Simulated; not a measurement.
# Relaxation around H on the O site in HfO₂

H on the O site in HfO₂, a crystal with space group P2₁/c: charge state +1, in a supercell of 96 atoms. The atoms were relaxed with r²SCAN.

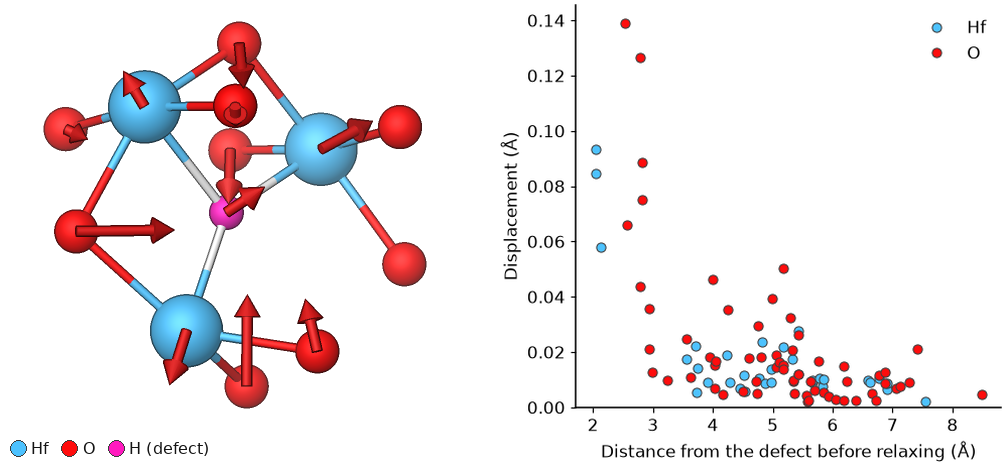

Left: the surroundings of the defect before relaxing, with arrows 11 times as long as the displacements. Right: how far each other atom moves.

The nearest neighbours of the H atom are three Hf. Their distance from it grows from 2.08 to 2.15 Å on average. The largest displacement of another atom is 0.14 Å; beyond 5.1 Å, half the shortest distance between a defect and its periodic image, no atom moves by more than 0.06 Å.

The run (relaxation of atoms, r2SCAN, Hf32HO63, 96 atoms, charge +1, k-mesh 1×1×1, cutoff 500 eV) took 27 s on 1 × NVIDIA H100 80GB HBM3 with 5 threads of AMD EPYC 7R13 (Zen 3), shared host.
